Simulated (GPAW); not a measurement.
# GaP (F-43m): refractive index against wavelength

The refractive index of GaP (F-43m) below the direct gap (1.89 eV on the mesh) is read from one computed spectrum, n = √(Re ε).

Cell: a, b, c = 3.854, 3.854, 3.854 Å (primitive vectors), 2 atoms.

Method: GPAW 26.7.0, PBE, RPA, k-mesh 11×11×11, local fields up to 50 eV, Lorentzian half width 0.15 eV.

Launch of the response step: `OMP_NUM_THREADS=1 python df.py`. The run took 17 s, its band step included, on 1 thread of Intel(R) Xeon(R) Platinum 8375C CPU @ 2.90GHz (Ice Lake), with other jobs on the host.

| wavelength (nm) | photon energy E (eV) | n |
| --- | --- | --- |
| 3000 | 0.413 | 3.1330 |
| 2000 | 0.620 | 3.1522 |
| 1550 | 0.800 | 3.1760 |
| 1310 | 0.946 | 3.2011 |
| 1064 | 1.165 | ? |

In the single-oscillator model n² − 1 = E₀E_d/(E₀² − E²), so 1/(n² − 1) = E₀/E_d − E²/(E₀E_d) is linear in E².

Working, on the rows shown:

| x = E² (eV²) | y = 1/(n² − 1) |
| --- | --- |
| 0.170801 | 0.113434 |
| 0.384302 | 0.111902 |
| 0.639837 | 0.110048 |
| 0.895757 | 0.108143 |

Means: x̄ = 0.52267, ȳ = 0.11088. Σ(x − x̄)(y − ȳ) = -0.002159, Σ(x − x̄)² = 0.2959. Slope = -0.002159 / 0.2959 = -0.007297; intercept = ȳ − slope · x̄ = 0.1147. Turned back into n, the line misses the rows shown by at most 0.00027.

Predict the last column of the withheld row from the fit.

At x = 1.3578 the line gives y = 0.10479, that is 3.2470. The run gave 3.2495, so the extrapolation is off by 0.0025, 2 % of the range in the table.

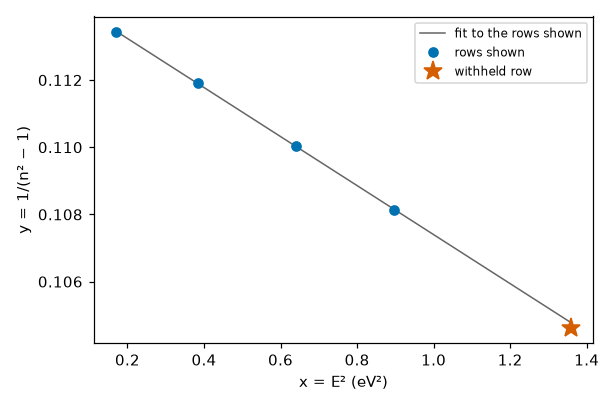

Refitted with all rows, the slope is -0.007435 and the intercept 0.11476. These give E₀ = √(intercept/−slope) = 3.93 eV and E_d = E₀/intercept = 34.2 eV; E₀ is 2.1 times the direct gap. The electronic limit at long wavelengths, without lattice vibrations, is n = √(1 + 1/intercept) = 3.117. Excitons are left out; PBE gaps are as a rule too small. The values come from a sum over the points of one k-mesh and carry its error, which grows as the direct gap shrinks. Spin-orbit coupling is left out.
